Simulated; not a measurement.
# KMnF₃: constrained or rigid moments?

KMnF₃, cubic, space group Pm3̄m (No. 221), a = 4.189 Å. Both sets of couplings belong to the same antiferromagnetic state, computed with PBEsol+U (a plane-wave cutoff of 420 eV and 4 × 8 × 8 k-points for the magnetic cell of 10 atoms), with U = 4 eV on Mn d. One comes from small turns of the moments, whose directions were held while everything else could respond; the other from the magnetic force theorem: the moments turn rigidly by small angles and nothing else responds. Energies follow E = −Σ J(ij) e(i)·e(j) with each pair counted twice, so J > 0 favours parallel moments.

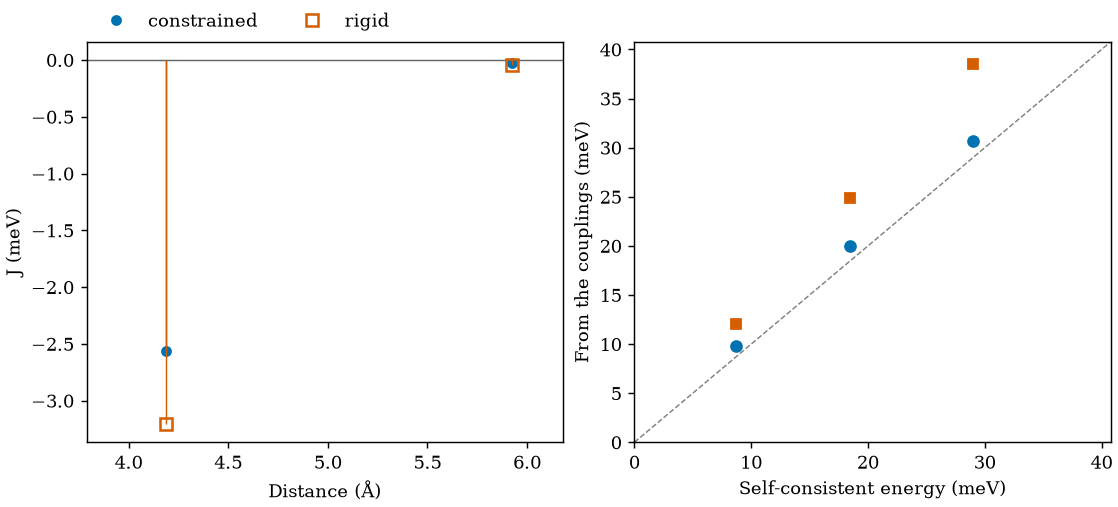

At 4.19 Å, where coupling is strongest, J is −2.56 meV with constrained and −3.21 meV with rigid moments. The second plot sets the energies of three other collinear orders, as the couplings predict them, against self-consistent runs (all per magnetic atom and from this state). The constrained set is off by 1.71 meV at most, the rigid one by 9.48 meV, and the constrained set is closer for every order. Rigid moments are the cheaper approximation; they can miss the size of a coupling and at times its sign. In experiment too, the crystal is an antiferromagnet.

Measured cost of the runs behind these results (PBEsol+U, spin-polarised, KMnF3, cutoff 420 eV), all on 4 threads of Arm Neoverse V1, shared host:

| run | atoms | k-mesh | runs | wall time |
| --- | --- | --- | --- | --- |
| SCF | 5 | 8×8×8 | 1 | 4.6 s |
| SCF | 10 | 8×8×4 | 1 | 12 s |
| SCF | 10 | 8×4×8 | 1 | 11 s |
| SCF, exchange couplings and bands, from a saved state | 10 | 4×8×8 | 2 | 37 s to 3.9 min each |

Each time is that of one step. Some steps read the files of earlier runs, which need not all be listed here.
